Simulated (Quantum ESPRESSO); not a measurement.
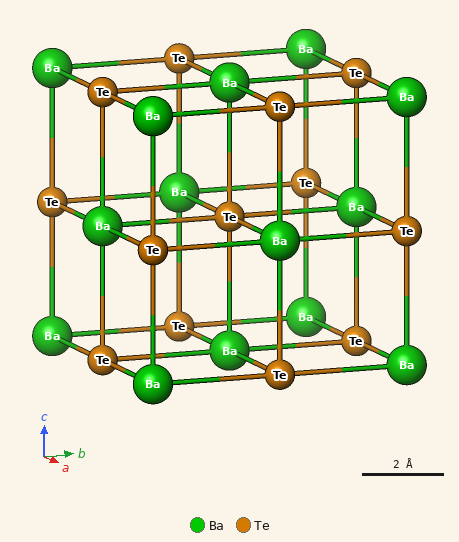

The input geometry (ball-and-stick view of the cell 4 times as large as that of the calculation, set on its symmetry axes, seen slightly off an axis). An atom can appear more than once, as a periodic image.

## Band-structure run, with input and output: BaTe

BaTe (Fm-3m, 2 atoms in the cell), computed with Kohn-Sham DFT of a periodic cell, LDA, GBRV 1.5 LDA, no spin polarisation (Quantum ESPRESSO 7.5).

The structure derives from an entry of the Crystallography Open Database.

**Output**
```
This program is part of the open-source Quantum ESPRESSO suite
     for quantum simulation of materials; please cite
         "P. Giannozzi et al., J. Phys.:Condens. Matter 21 395502 (2009);
         "P. Giannozzi et al., J. Phys.:Condens. Matter 29 465901 (2017);
         "P. Giannozzi et al., J. Chem. Phys. 152 154105 (2020);
          URL
     in publications or presentations arising from this work. More details at

     Message from routine setup:
     using ibrav=0 with symmetry is DISCOURAGED, use correct ibrav instead

     K-points division:     npool     =       2
     Subspace diagonalization in iterative solution of the eigenvalue problem:
     a serial algorithm will be used

     G-vector sticks info
     --------------------
     sticks:   dense  smooth     PW     G-vecs:    dense   smooth      PW
     Sum        2065    1039    313                61719    22075    3527

     Using Slab Decomposition

     bravais-lattice index     =            0
     lattice parameter (alat)  =       9.1131  a.u.
     unit-cell volume          =     535.1675 (a.u.)^3
     number of atoms/cell      =            2
     number of atomic types    =            2
     number of electrons       =        16.00
     number of Kohn-Sham states=           14
     kinetic-energy cutoff     =      45.0000  Ry
     charge density cutoff     =     360.0000  Ry
     scf convergence threshold =      4.0E-10
     mixing beta               =       0.5000
     number of iterations used =            8  plain     mixing
     Exchange-correlation= SLA  PZ   NOGX NOGC
                           (   1   1   0   0   0   0   0)

     celldm(1)=   9.113144  celldm(2)=   0.000000  celldm(3)=   0.000000
     celldm(4)=   0.000000  celldm(5)=   0.000000  celldm(6)=   0.000000

     crystal axes: (cart. coord. in units of alat)
               a(1) = (   0.000000   0.707107   0.707107 )
               a(2) = (   0.707107   0.000000   0.707107 )
               a(3) = (   0.707107   0.707107   0.000000 )

     reciprocal axes: (cart. coord. in units 2 pi/alat)
               b(1) = ( -0.707107  0.707107  0.707107 )
               b(2) = (  0.707107 -0.707107  0.707107 )
               b(3) = (  0.707107  0.707107 -0.707107 )

     PseudoPot. # 1 for Ba read from file:
     ba_lda_v1.uspp.F.UPF
     Pseudo is Ultrasoft + core correction, Zval = 10.0
     Generated by new atomic code, or converted to UPF format
     Using radial grid of  907 points,  7 beta functions with:
                l(1) =   0
                l(2) =   0
                l(3) =   1
                l(4) =   1
                l(5) =   2
                l(6) =   2
                l(7) =   3
     Q(r) pseudized with  6 coefficients,  rinner =    1.700   1.700   1.700
                                                       1.700   1.700   1.700
                                                       1.700

     PseudoPot. # 2 for Te read from file:
     te_lda_v1.uspp.F.UPF
     Pseudo is Ultrasoft + core correction, Zval =  6.0
     Generated by new atomic code, or converted to UPF format
     Using radial grid of  891 points,  5 beta functions with:
                l(1) =   0
                l(2) =   0
                l(3) =   1
                l(4) =   1
                l(5) =   2
     Q(r) pseudized with  6 coefficients,  rinner =    1.800   1.800   1.800
                                                       1.800   1.800

     atomic species   valence    mass     pseudopotential
     Ba               10.00   137.32700     Ba( 1.00)
     Te                6.00   127.60000     Te( 1.00)

     48 Sym. Ops., with inversion, found

   Cartesian axes

     site n.     atom                  positions (alat units)
         1        Ba     tau(   1) = (   0.0000000   0.0000000   0.0000000  )
         2        Te     tau(   2) = (   0.7071068   0.7071068   0.7071068  )

     number of k points=    20  Fermi-Dirac smearing, width (Ry)=  0.0037
                       cart. coord. in units 2pi/alat
        k(    1) = (   0.0000000   0.0000000   0.0000000), wk =   0.0058309
        k(    2) = (   0.1010153   0.1010153  -0.1010153), wk =   0.0466472
        k(    3) = (   0.2020305   0.2020305  -0.2020305), wk =   0.0466472
        k(    4) = (   0.3030458   0.3030458  -0.3030458), wk =   0.0466472
        k(    5) = (   0.2020305  -0.0000000   0.0000000), wk =   0.0349854
        k(    6) = (   0.3030458   0.1010153  -0.1010153), wk =   0.1399417
        k(    7) = (   0.4040610   0.2020305  -0.2020305), wk =   0.1399417
        k(    8) = (  -0.2020305  -0.4040610   0.4040610), wk =   0.1399417
        k(    9) = (  -0.1010153  -0.3030458   0.3030458), wk =   0.1399417
        k(   10) = (  -0.0000000  -0.2020305   0.2020305), wk =   0.0699708
        k(   11) = (   0.4040610  -0.0000000   0.0000000), wk =   0.0349854
        k(   12) = (   0.5050763   0.1010153  -0.1010153), wk =   0.1399417
        k(   13) = (  -0.1010153  -0.5050763   0.5050763), wk =   0.1399417
        k(   14) = (   0.0000000  -0.4040610   0.4040610), wk =   0.0699708
        k(   15) = (   0.6060915  -0.0000000   0.0000000), wk =   0.0349854
        k(   16) = (  -0.0000000  -0.6060915   0.6060915), wk =   0.0699708
        k(   17) = (   0.4040610   0.2020305   0.0000000), wk =   0.1399417
        k(   18) = (  -0.2020305  -0.4040610   0.6060915), wk =   0.2798834
        k(   19) = (  -0.1010153  -0.5050763   0.7071068), wk =   0.1399417
        k(   20) = (  -0.0000000  -0.4040610   0.6060915), wk =   0.1399417

     Dense  grid:    61719 G-vectors     FFT dimensions: (  60,  60,  60)

     Smooth grid:    22075 G-vectors     FFT dimensions: (  40,  40,  40)

     Initial potential from superposition of free atoms

     starting charge      15.9871, renormalised to      16.0000

     negative rho (up, down):  9.842E-02 0.000E+00
     Starting wfcs are   17 randomized atomic wfcs

     Self-consistent Calculation

     iteration #  1     ecut=    45.00 Ry     beta= 0.50
     Davidson diagonalization with overlap
     ethr =  1.00E-02,  avg # of iterations =  3.5

     Threshold (ethr) on eigenvalues was too large:
     Diagonalizing with lowered threshold

     Davidson diagonalization with overlap
     ethr =  2.25E-04,  avg # of iterations =  4.0

     negative rho (up, down):  9.469E-02 0.000E+00

     total energy              =     -97.14825833 Ry
     estimated scf accuracy    <       0.03504725 Ry

     iteration #  2     ecut=    45.00 Ry     beta= 0.50
     Davidson diagonalization with overlap
     ethr =  2.19E-04,  avg # of iterations =  2.0

     negative rho (up, down):  9.257E-02 0.000E+00

     total energy              =     -97.15366690 Ry
     estimated scf accuracy    <       0.00276544 Ry

     iteration #  3     ecut=    45.00 Ry     beta= 0.50
     Davidson diagonalization with overlap
     ethr =  1.73E-05,  avg # of iterations =  4.6

     negative rho (up, down):  9.055E-02 0.000E+00

     total energy              =     -97.15376960 Ry
     estimated scf accuracy    <       0.00058466 Ry

     iteration #  4     ecut=    45.00 Ry     beta= 0.50
     Davidson diagonalization with overlap
     ethr =  3.65E-06,  avg # of iterations =  3.6

     negative rho (up, down):  9.041E-02 0.000E+00

     total energy              =     -97.15379170 Ry
     estimated scf accuracy    <       0.00001520 Ry

     iteration #  5     ecut=    45.00 Ry     beta= 0.50
     Davidson diagonalization with overlap
     ethr =  9.50E-08,  avg # of iterations =  3.9

     negative rho (up, down):  9.039E-02 0.000E+00

     total energy              =     -97.15379404 Ry
     estimated scf accuracy    <       0.00000614 Ry

     iteration #  6     ecut=    45.00 Ry     beta= 0.50
     Davidson diagonalization with overlap
     ethr =  3.83E-08,  avg # of iterations =  2.0

     negative rho (up, down):  9.037E-02 0.000E+00

     total energy              =     -97.15379786 Ry
     estimated scf accuracy    <       0.00000069 Ry

     iteration #  7     ecut=    45.00 Ry     beta= 0.50
     Davidson diagonalization with overlap
     ethr =  4.33E-09,  avg # of iterations =  2.0

     negative rho (up, down):  9.037E-02 0.000E+00

     total energy              =     -97.15379802 Ry
     estimated scf accuracy    <          1.1E-09 Ry

     iteration #  8     ecut=    45.00 Ry     beta= 0.50
     Davidson diagonalization with overlap
     ethr =  6.64E-12,  avg # of iterations =  5.7

     negative rho (up, down):  9.037E-02 0.000E+00

     End of self-consistent calculation

          k = 0.0000 0.0000 0.0000 (  2733 PWs)   bands (ev):

   -20.8946  -6.0113  -6.0113  -6.0113  -3.9145   5.8620   5.8620   5.8620
     8.6719   8.6719   8.6719   8.9047   9.4177   9.4177

          k = 0.1010 0.1010-0.1010 (  2719 PWs)   bands (ev):

   -20.8907  -6.1655  -6.0148  -6.0148  -3.6986   5.1610   5.5276   5.5276
     8.7088   8.9459   8.9460   9.7955  10.0419  10.0419

          k = 0.2020 0.2020-0.2020 (  2728 PWs)   bands (ev):

   -20.8818  -6.4432  -6.0227  -6.0227  -3.2709   4.1271   4.9844   4.9844
     8.9776   9.6703   9.6703  11.2817  11.4700  11.4701

          k = 0.3030 0.3030-0.3030 (  2737 PWs)   bands (ev):

   -20.8747  -6.6255  -6.0289  -6.0289  -2.9539   3.4916   4.6525   4.6525
     9.6705  10.6677  10.6677  11.1221  12.5562  12.5562

          k = 0.2020-0.0000 0.0000 (  2738 PWs)   bands (ev):

   -20.8894  -6.1621  -6.0339  -6.0339  -3.6683   4.8043   5.6929   5.6929
     8.2368   9.3085   9.3638   9.3639   9.5682  11.1690

          k = 0.3030 0.1010-0.1010 (  2735 PWs)   bands (ev):

   -20.8822  -6.3492  -6.0515  -6.0423  -3.4046   4.2271   5.2207   5.3544
     8.2539   9.7799   9.9653  10.4090  10.4461  12.6180

          k = 0.4041 0.2020-0.2020 (  2723 PWs)   bands (ev):

   -20.8745  -6.5309  -6.0607  -6.0545  -3.1292   3.8049   4.7399   4.9108
     8.8316  10.6810  10.9058  11.1770  11.6743  12.6665

          k =-0.2020-0.4041 0.4041 (  2728 PWs)   bands (ev):

   -20.8721  -6.5862  -6.0839  -6.0407  -3.0240   3.6286   4.6698   4.7138
     9.7032  10.3177  10.7029  11.5082  12.3025  12.7875

          k =-0.1010-0.3030 0.3030 (  2736 PWs)   bands (ev):

   -20.8769  -6.4934  -6.0883  -6.0204  -3.1605   3.8547   4.7289   5.0507
     9.2090   9.7385  10.6026  10.8459  11.4897  12.9960

          k =-0.0000-0.2020 0.2020 (  2728 PWs)   bands (ev):

   -20.8851  -6.3102  -6.0588  -6.0088  -3.4574   4.4670   5.0700   5.4762
     8.8713   9.0922   9.5716   9.8038  11.2649  11.3419

          k = 0.4041-0.0000 0.0000 (  2714 PWs)   bands (ev):

   -20.8777  -6.3213  -6.0847  -6.0847  -3.4760   4.1798   5.5235   5.5235
     7.5677   9.9452   9.9602  10.8508  10.8508  13.8143

          k = 0.5051 0.1010-0.1010 (  2735 PWs)   bands (ev):

   -20.8718  -6.3799  -6.1226  -6.0975  -3.4329   4.2799   5.1264   5.3005
     7.7543  10.6344  10.7779  11.4246  11.4698  12.4447

          k =-0.1010-0.5051 0.5051 (  2711 PWs)   bands (ev):

   -20.8688  -6.4234  -6.1913  -6.0806  -3.2938   4.2220   4.7949   4.9436
     8.5884  10.6759  11.0629  11.5843  11.9548  12.2980

          k = 0.0000-0.4041 0.4041 (  2728 PWs)   bands (ev):

   -20.8711  -6.4688  -6.1820  -6.0464  -3.1673   3.8881   4.7166   4.9539
     9.8691   9.9506  10.2510  10.6301  12.3493  13.5039

          k = 0.6061-0.0000 0.0000 (  2738 PWs)   bands (ev):

   -20.8685  -6.3222  -6.1254  -6.1254  -3.6435   4.6209   5.5053   5.5053
     7.1716  10.3600  10.6406  11.8153  11.8153  12.0284

          k =-0.0000-0.6061 0.6061 (  2716 PWs)   bands (ev):

   -20.8672  -6.2954  -6.2096  -6.1180  -3.5759   4.7758   5.0507   5.3175
     7.5742  10.8891  11.2126  11.4892  11.6056  11.6836

          k = 0.4041 0.2020 0.0000 (  2735 PWs)   bands (ev):

   -20.8756  -6.4197  -6.1148  -6.0504  -3.2929   4.0348   4.9184   5.2402
     8.3820  10.1117  10.5817  10.9905  11.3033  12.7068

          k =-0.2020-0.4041 0.6061 (  2731 PWs)   bands (ev):

   -20.8704  -6.4697  -6.1476  -6.0778  -3.2092   3.9991   4.7510   4.9307
     9.0413  10.1382  10.9792  11.3111  12.0183  13.0034

          k =-0.1010-0.5051 0.7071 (  2730 PWs)   bands (ev):

   -20.8682  -6.3354  -6.1595  -6.1577  -3.4570   4.5426   4.9182   5.1714
     8.0467  10.6318  10.7575  11.7788  11.8184  12.1164

          k =-0.0000-0.4041 0.6061 (  2720 PWs)   bands (ev):

   -20.8675  -6.3313  -6.2354  -6.1352  -3.3503   4.3693   4.8655   4.9295
     8.9129   9.8052  11.0337  11.4263  11.6670  13.5814

     the Fermi energy is     6.5030 ev

!    total energy              =     -97.15379803 Ry
     estimated scf accuracy    <          1.9E-10 Ry
     smearing contrib. (-TS)   =      -0.00000001 Ry
     internal energy E=F+TS    =     -97.15379802 Ry

     The total energy is F=E-TS. E is the sum of the following terms:
     one-electron contribution =      -4.91711892 Ry
     hartree contribution      =       8.55852841 Ry
     xc contribution           =     -42.26687432 Ry
     ewald contribution        =     -58.52833320 Ry

     convergence has been achieved in   8 iterations

     negative rho (up, down):  9.037E-02 0.000E+00

     Forces acting on atoms (cartesian axes, Ry/au):

     atom    1 type  1   force =     0.00000000    0.00000000   -0.00000000
     atom    2 type  2   force =    -0.00000000   -0.00000000    0.00000000

     Total force =     0.000000     Total SCF correction =     0.000000

     Computing stress (Cartesian axis) and pressure

     negative rho (up, down):  9.037E-02 0.000E+00
          total   stress  (Ry/bohr**3)                   (kbar)     P=        9.16
   0.00006229  -0.00000000   0.00000000            9.16       -0.00        0.00
  -0.00000000   0.00006229   0.00000000           -0.00        9.16        0.00
   0.00000000   0.00000000   0.00006229            0.00        0.00        9.16

=------------------------------------------------------------------------------=
   JOB DONE.
=------------------------------------------------------------------------------=
```

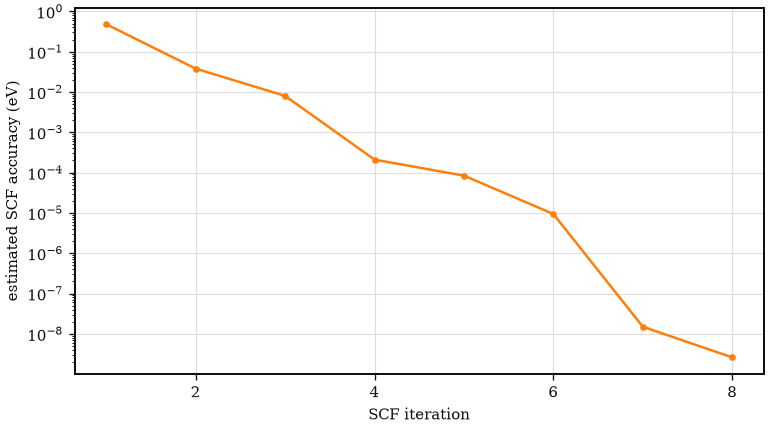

Convergence of the self-consistent field: estimated SCF accuracy against the iteration. The field takes 8 iterations in all.

The run was set up as follows.

**The input**
```
&CONTROL
  calculation = 'scf'
  prefix = 'pwscf'
  outdir = './tmp'
  pseudo_dir = './pseudo'
  tprnfor = .true.
  tstress = .true.
  disk_io = 'low'
/
&SYSTEM
  ibrav = 0
  nat = 2
  ntyp = 2
  ecutwfc = 45
  ecutrho = 360
  nbnd = 14
  occupations = 'smearing'
  smearing = 'fd'
  degauss = 0.00367493
/
&ELECTRONS
  conv_thr = 4d-10
  electron_maxstep = 120
  mixing_beta = 0.5
/
ATOMIC_SPECIES
Ba   137.3270 ba_lda_v1.uspp.F.UPF
Te   127.6000 te_lda_v1.uspp.F.UPF
CELL_PARAMETERS angstrom
   0.0000000000    3.4100000000    3.4100000000
   3.4100000000    0.0000000000    3.4100000000
   3.4100000000    3.4100000000    0.0000000000
ATOMIC_POSITIONS crystal
Ba     0.0000000000    0.0000000000    0.0000000000
Te     0.5000000000    0.5000000000    0.5000000000
K_POINTS automatic
7 7 7 0 0 0
```

**File bands.in**
```
&CONTROL
  calculation = 'bands'
  prefix = 'pwscf'
  outdir = './tmp'
  pseudo_dir = './pseudo'
  disk_io = 'low'
  verbosity = 'high'
/
&SYSTEM
  ibrav = 0
  nat = 2
  ntyp = 2
  ecutwfc = 45
  ecutrho = 360
  nbnd = 14
  occupations = 'smearing'
  smearing = 'fd'
  degauss = 0.00367493
/
&ELECTRONS
  conv_thr = 1d-08
  electron_maxstep = 120
  mixing_beta = 0.5
  diago_full_acc = .true.
  startingwfc = 'random'
/
ATOMIC_SPECIES
Ba   137.3270 ba_lda_v1.uspp.F.UPF
Te   127.6000 te_lda_v1.uspp.F.UPF
CELL_PARAMETERS angstrom
   0.0000000000    3.4100000000    3.4100000000
   3.4100000000    0.0000000000    3.4100000000
   3.4100000000    3.4100000000    0.0000000000
ATOMIC_POSITIONS crystal
Ba     0.0000000000    0.0000000000    0.0000000000
Te     0.5000000000    0.5000000000    0.5000000000
K_POINTS crystal
60
 0.0000000000  0.0000000000  0.0000000000 1
 0.0625000000  0.0000000000  0.0625000000 1
 0.1250000000  0.0000000000  0.1250000000 1
 0.1875000000  0.0000000000  0.1875000000 1
 0.2500000000  0.0000000000  0.2500000000 1
 0.3125000000  0.0000000000  0.3125000000 1
 0.3750000000  0.0000000000  0.3750000000 1
 0.4375000000  0.0000000000  0.4375000000 1
 0.5000000000  0.0000000000  0.5000000000 1
 0.5000000000  0.0625000000  0.5625000000 1
 0.5000000000  0.1250000000  0.6250000000 1
 0.5000000000  0.1875000000  0.6875000000 1
 0.5000000000  0.2500000000  0.7500000000 1
 0.4375000000  0.3125000000  0.7500000000 1
 0.3750000000  0.3750000000  0.7500000000 1
 0.3375000000  0.3375000000  0.6750000000 1
 0.3000000000  0.3000000000  0.6000000000 1
 0.2625000000  0.2625000000  0.5250000000 1
 0.2250000000  0.2250000000  0.4500000000 1
 0.1875000000  0.1875000000  0.3750000000 1
 0.1500000000  0.1500000000  0.3000000000 1
 0.1125000000  0.1125000000  0.2250000000 1
 0.0750000000  0.0750000000  0.1500000000 1
 0.0375000000  0.0375000000  0.0750000000 1
 0.0000000000  0.0000000000  0.0000000000 1
 0.0625000000  0.0625000000  0.0625000000 1
 0.1250000000  0.1250000000  0.1250000000 1
 0.1875000000  0.1875000000  0.1875000000 1
 0.2500000000  0.2500000000  0.2500000000 1
 0.3125000000  0.3125000000  0.3125000000 1
 0.3750000000  0.3750000000  0.3750000000 1
 0.4375000000  0.4375000000  0.4375000000 1
 0.5000000000  0.5000000000  0.5000000000 1
 0.5250000000  0.4500000000  0.5250000000 1
 0.5500000000  0.4000000000  0.5500000000 1
 0.5750000000  0.3500000000  0.5750000000 1
 0.6000000000  0.3000000000  0.6000000000 1
 0.6250000000  0.2500000000  0.6250000000 1
 0.5833333333  0.2500000000  0.6666666667 1
 0.5416666667  0.2500000000  0.7083333333 1
 0.5000000000  0.2500000000  0.7500000000 1
 0.5000000000  0.2857142857  0.7142857143 1
 0.5000000000  0.3214285714  0.6785714286 1
 0.5000000000  0.3571428571  0.6428571429 1
 0.5000000000  0.3928571429  0.6071428571 1
 0.5000000000  0.4285714286  0.5714285714 1
 0.5000000000  0.4642857143  0.5357142857 1
 0.5000000000  0.5000000000  0.5000000000 1
 0.4821428571  0.4821428571  0.5357142857 1
 0.4642857143  0.4642857143  0.5714285714 1
 0.4464285714  0.4464285714  0.6071428571 1
 0.4285714286  0.4285714286  0.6428571429 1
 0.4107142857  0.4107142857  0.6785714286 1
 0.3928571429  0.3928571429  0.7142857143 1
 0.3750000000  0.3750000000  0.7500000000 1
 0.6250000000  0.2500000000  0.6250000000 1
 0.5937500000  0.1875000000  0.5937500000 1
 0.5625000000  0.1250000000  0.5625000000 1
 0.5312500000  0.0625000000  0.5312500000 1
 0.5000000000  0.0000000000  0.5000000000 1
```

Launch command:
```bash
OMP_NUM_THREADS=1 mpirun -n 2 pw.x -nk 2 -in pw.in > pw.out
OMP_NUM_THREADS=1 mpirun -n 2 pw.x -nk 2 -in bands.in > bands.out
```

**Summary**

- outcome: converged
- space group (tolerance 0.01 Å): Fm-3m (225)
- electrons treated: 16
- free energy: −1321.8448 eV
- Fermi energy: 6.503 eV
- gap on the k-point mesh: 1.31 eV
- gap on the band path: 1.26 eV
- pressure: 0.92 GPa
- largest force (length of the vector): under 0.001 eV/Å
- hardware: 2 threads of Intel Xeon (Granite Rapids), 128 GiB of memory available, shared host
- wall time: 23 s (CPU time 45 s)
- peak memory: 0.54 GiB

**Remarks**

Further notes kept with the run: eigenvalues not converged. Notes on the run: negative rho.
